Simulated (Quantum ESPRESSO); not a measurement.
# Zone-centre vibrations of K₂Se

K₂Se, cubic, space group Fm3̄m (No. 225), a = 7.407 Å. The modes were computed with LDA in Quantum ESPRESSO. Each line is drawn with a width of 4 cm⁻¹, chosen for the plot; the lines are those of transverse modes, and the longitudinal ones of polar modes lie higher.

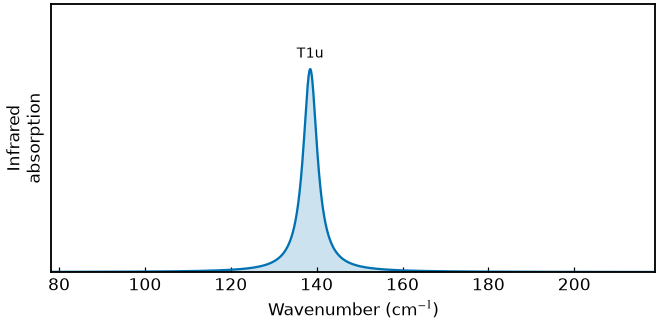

Of the 9 modes at the zone centre three are acoustic. The other 6 lie at two frequencies. Only the T1u mode at 138.5 cm⁻¹ shows in the infrared spectrum.

Measured cost of this study's runs, whether or not they are used above (LDA, K2Se, 3 atoms, k-mesh 6×6×6, cutoff 40 Ry), on shared hosts:

| program | run | hardware | wall time |
| --- | --- | --- | --- |
| Quantum ESPRESSO's pw.x | SCF | 4 MPI ranks of Arm Neoverse V2 | 13 s |
| Quantum ESPRESSO's ph.x | phonons by linear response | 4 MPI ranks of Arm Neoverse V2 | 3 min |
| Quantum ESPRESSO's dynmat.x | zone-centre modes, IR and Raman | 1 thread of Arm Neoverse V2 | 0.47 s |

Each time is that of one step. Some steps read the files of earlier runs, which need not all be listed here.

[This study's Quantum ESPRESSO runs used version 7.5.]
